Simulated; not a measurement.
**Run report: SiH3F, geometry relaxation**

SiH3F, computed with RKS PBE0-D4/def2-TZVP.

Figures and captions count atoms from 1; the log counts them from 0 in places.

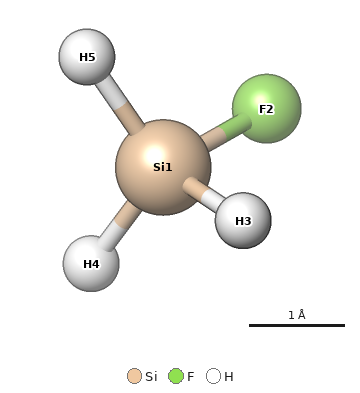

**Figure 1.** The input geometry (ball-and-stick view, seen at a tilt; atoms are numbered from 1 in the order of the input). Bond lengths as drawn: F–Si 1.67 Å and H–Si 1.47 Å.

Input file:
```yaml
crystal:
  periodic: [false, false, false]
  atoms:
    - {symbol: Si, position_ang: [-0.036347, -0.097821, 0.743024]}
    - {symbol: F, position_ang: [0.044310, 0.120789, -0.912368]}
    - {symbol: H, position_ang: [0.489432, 1.158101, 1.307372]}
    - {symbol: H, position_ang: [0.815224, -1.272513, 1.002372]}
    - {symbol: H, position_ang: [-1.466930, -0.323554, 1.016522]}
basis:
  gaussian: {orbitals: def2-TZVP}
hamiltonian: {xc: pbe0, dispersion: d4}
relax: {f_tol: 0.005, max_steps: 200}
```

Command:
```bash
dft run in.yaml --threads 4 --pin off --events-out ev --progress --plain --max-ram 9574MiB
```

The program's output:
```
Functional definition: PBE0
  name "PBE0"
  cite "Adamo & Barone, J. Chem. Phys. 110, 6158 (1999) doi:10.1063/1.478522"
  cite "Perdew, Burke & Ernzerhof, Phys. Rev. Lett. 77, 3865 (1996) doi:10.1103/PhysRevLett.77.3865"
  parent pbe
  parameter a = 0.25
  parameter kappa = 0.804
  parameter beta = 0.06672455060314922
  exchange = (1 - a)*pbe_x(kappa = kappa, mu = beta*pi^2/3) + a*exact_x
  correlation = pbe_c(beta = beta)
556 factors; their error is unknown
mean field evaluation 1: about -10638.6529 eV, gradient 3.1e1 eV
mean field evaluation 2: about -10636.4595 eV, gradient 5.1e1 eV
mean field evaluation 4: about -10639.9980 eV, gradient 4.8e-1 eV
mean field evaluation 8: about -10640.0429 eV, gradient 3.9e-3 eV
mean field -10640.04287536 eV, -391.0143635892 hartree, gradient 4.8e-5 eV, S^2 0.000000; 0 other end points of the search recorded, 0 dependent functions left out
the calculation of the forces begins
reference -10640.04289988 eV, -391.0143644903 hartree; 13, 13 occupied and 73, 73 virtual orbitals, 556 factors
relax step   1: F+E_penalty+E_count = -10640.08109789 eV  Δ(F+E_penalty+E_count) = +0.000e0 eV  max|allowed force component| = 2.538e0 eV/Å  Δτ_max = 0.0000 Å  (20 SCF iters, accepted)
these checks for a lower state are left out or cut short: starts, cluster_reference, orbital_swaps, neighbouring_geometries, increment
556 factors; their error is unknown
mean field evaluation 16: about -10640.1170 eV, gradient 2.2e-5 eV
mean field -10640.11698323 eV, -391.0170870035 hartree, gradient 2.5e-5 eV, S^2 0.000000; 0 other end points of the search recorded, 0 dependent functions left out
the calculation of the forces begins
reference -10640.11700772 eV, -391.0170879032 hartree; 13, 13 occupied and 73, 73 virtual orbitals, 556 factors
relax step   2: F+E_penalty+E_count = -10640.15532050 eV  Δ(F+E_penalty+E_count) = -7.422e-2 eV  max|allowed force component| = 1.381e0 eV/Å  Δτ_max = 0.0525 Å  (23 SCF iters, accepted)
these checks for a lower state are left out or cut short: starts, cluster_reference, orbital_swaps, neighbouring_geometries, increment
556 factors; their error is unknown
mean field -10640.14447127 eV, -391.0180971701 hartree, gradient 9.3e-6 eV, S^2 0.000000; 0 other end points of the search recorded, 0 dependent functions left out
the calculation of the forces begins
reference -10640.14449563 eV, -391.0180980654 hartree; 13, 13 occupied and 73, 73 virtual orbitals, 556 factors
relax step   3: F+E_penalty+E_count = -10640.18292912 eV  Δ(F+E_penalty+E_count) = -2.761e-2 eV  max|allowed force component| = 5.466e-1 eV/Å  Δτ_max = 0.0458 Å  (25 SCF iters, accepted)
these checks for a lower state are left out or cut short: starts, cluster_reference, orbital_swaps, neighbouring_geometries, increment
556 factors; their error is unknown
mean field evaluation 32: about -10640.1497 eV, gradient 1.8e-5 eV
mean field -10640.14966621 eV, -391.0182880806 hartree, gradient 1.8e-5 eV, S^2 0.000000; 0 other end points of the search recorded, 0 dependent functions left out
the calculation of the forces begins
reference -10640.14969061 eV, -391.0182889776 hartree; 13, 13 occupied and 73, 73 virtual orbitals, 556 factors
relax step   4: F+E_penalty+E_count = -10640.18810965 eV  Δ(F+E_penalty+E_count) = -5.181e-3 eV  max|allowed force component| = 3.158e-2 eV/Å  Δτ_max = 0.0192 Å  (24 SCF iters, accepted)
these checks for a lower state are left out or cut short: starts, cluster_reference, orbital_swaps, neighbouring_geometries, increment
556 factors; their error is unknown
mean field -10640.14967716 eV, -391.0182884830 hartree, gradient 6.1e-5 eV, S^2 0.000000; 0 other end points of the search recorded, 0 dependent functions left out
the calculation of the forces begins
reference -10640.14970156 eV, -391.0182893800 hartree; 13, 13 occupied and 73, 73 virtual orbitals, 556 factors
relax step   5: F+E_penalty+E_count = -10640.18812335 eV  Δ(F+E_penalty+E_count) = -1.370e-5 eV  max|allowed force component| = 1.977e-3 eV/Å  Δτ_max = 0.0008 Å  (16 SCF iters, accepted)
```

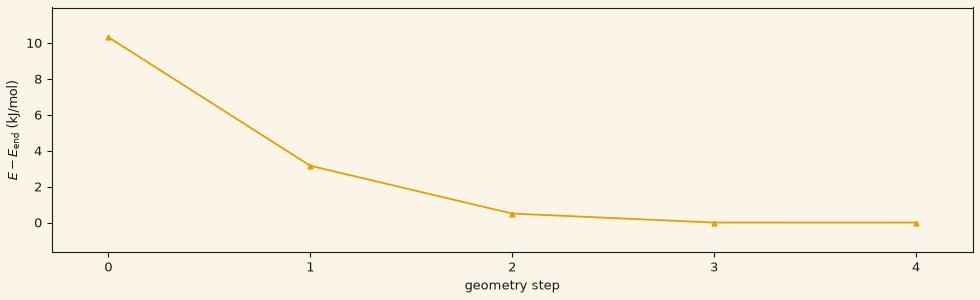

**Figure 2.** Progress of the relaxation, step by step (the first geometry is step 0 here and step 1 in the log).

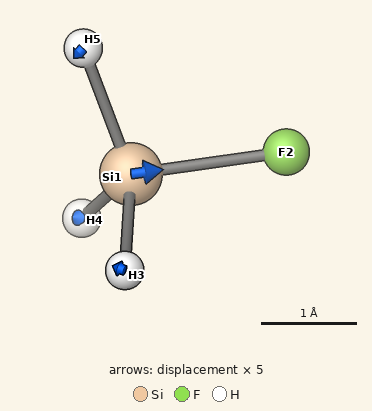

**Figure 3.** The starting structure with the displacements as blue arrows, magnified 5 times (ball-and-stick view, seen at a tilt). The two geometries are laid on each other by the best rigid fit. The largest move after the best rigid fit is that of Si1, 0.072 Å. Largest moves by element: Si 0.072 Å, H 0.032 Å, F 0.001 Å. Among the contacts that change: Si1–F2 1.672 → 1.600 Å, Si1–H3 1.474 → 1.482 Å. Among the angles that change: F2–Si1–H3 104.5° → 108.3°, H3–Si1–H4 113.9° → 110.6°. Over 4 geometry steps the energy falls by 10.3 kJ/mol. Largest force component: 2.5 eV/Å at the start, 0.002 eV/Å at the end. (Atoms are counted from 1 in the order of the input.)

```
556 factors; their error is unknown
mean field -10640.14967716 eV, -391.0182884830 hartree, gradient 6.1e-5 eV, S^2 0.000000; 1 other end points of the search recorded, 0 dependent functions left out
the calculation of the forces begins
reference -10640.14970156 eV, -391.0182893800 hartree; 13, 13 occupied and 73, 73 virtual orbitals, 556 factors
Total energy: -10640.18814776 eV, -391.0197022516 hartree
Atom 0 at    -0.032810    -0.088280     0.671398 Å, force     0.000089     0.000249    -0.001977 eV/Å
Atom 1 at     0.044329     0.120852    -0.912913 Å, force    -0.000049    -0.000135     0.001038 eV/Å
Atom 2 at     0.480560     1.136491     1.328615 Å, force     0.000145     0.000339     0.000372 eV/Å
Atom 3 at     0.801540    -1.259728     1.027936 Å, force     0.000254    -0.000369     0.000282 eV/Å
Atom 4 at    -1.447930    -0.324334     1.041885 Å, force    -0.000439    -0.000083     0.000286 eV/Å
Dipole moment:    -0.012744    -0.034552     0.261758 e Å
```

Trajectory as extended XYZ (Å, eV, eV/Å), 5 frames, from step=1 to step=5:
```
5
Properties=species:S:1:pos:R:3:forces:R:3 step=1 energy=-10640.08110
Si   -0.0363   -0.0978    0.7430    0.1243   0.3361  -2.5384
F     0.0443    0.1208   -0.9124   -0.0836  -0.2263   1.7115
H     0.4894    1.1581    1.3074    0.0017   0.0001   0.2813
H     0.8152   -1.2725    1.0024    0.0099  -0.0679   0.2726
H    -1.4669   -0.3236    1.0165   -0.0523  -0.0420   0.2730
5
Properties=species:S:1:pos:R:3:forces:R:3 step=2 energy=-10640.15532
Si   -0.0338   -0.0909    0.6911    0.0671   0.1819  -1.3805
F     0.0456    0.1243   -0.9391   -0.0640  -0.1737   1.3167
H     0.4821    1.1401    1.3314   -0.0021  -0.0054   0.0208
H     0.8040   -1.2634    1.0298   -0.0026  -0.0005   0.0215
H    -1.4522   -0.3252    1.0438    0.0017  -0.0023   0.0215
5
Properties=species:S:1:pos:R:3:forces:R:3 step=3 energy=-10640.18293
Si   -0.0330   -0.0889    0.6761   -0.0168  -0.0456   0.3472
F     0.0434    0.1183   -0.8937    0.0266   0.0721  -0.5466
H     0.4816    1.1392    1.3209    0.0077   0.0176   0.0705
H     0.8031   -1.2601    1.0199    0.0142  -0.0316   0.0643
H    -1.4494   -0.3235    1.0338   -0.0317  -0.0125   0.0646
5
Properties=species:S:1:pos:R:3:forces:R:3 step=4 energy=-10640.18811
Si   -0.0329   -0.0884    0.6722    0.0016   0.0042  -0.0316
F     0.0443    0.1208   -0.9127   -0.0009  -0.0024   0.0181
H     0.4806    1.1367    1.3283    0.0007   0.0016   0.0048
H     0.8017   -1.2598    1.0276    0.0012  -0.0025   0.0043
H    -1.4481   -0.3243    1.0415   -0.0025  -0.0009   0.0043
5
Properties=species:S:1:pos:R:3:forces:R:3 step=5 energy=-10640.18812
Si   -0.0328   -0.0883    0.6714    0.0001   0.0002  -0.0020
F     0.0443    0.1209   -0.9129    0.0000  -0.0001   0.0010
H     0.4806    1.1365    1.3286    0.0001   0.0003   0.0004
H     0.8015   -1.2597    1.0279    0.0003  -0.0004   0.0003
H    -1.4479   -0.3243    1.0419   -0.0004  -0.0001   0.0003
```

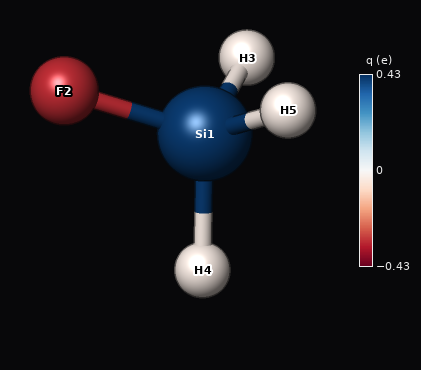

**Figure 4.** Mulliken charges, as the colour of each atom (ball-and-stick view, seen at a tilt; atoms are numbered from 1 in the order of the input; Mulliken charges depend strongly on the basis). By element: Si +0.41, F −0.32 and H −0.03 e.

Key numbers:

```json
{"quantity": "outcome", "value": "converged"}
{"quantity": "total energy", "value": "−10640.1881 eV"}
{"quantity": "mean-field energy", "value": "−10640.1497 eV"}
{"quantity": "dispersion energy", "value": "−0.0384 eV"}
{"quantity": "SCF solution under orbital rotations", "value": "stable"}
{"quantity": "largest force (length of the vector) at the end", "value": "0.002 eV/Å"}
{"quantity": "dipole moment", "value": "1.27 D"}
{"quantity": "hardware", "value": "4 threads of Intel Xeon @ 2.50GHz, 31 GiB of memory available, shared host"}
{"quantity": "wall time", "value": "3 s (CPU time 9.3 s)"}
{"quantity": "peak memory", "value": "0.41 GiB"}
```
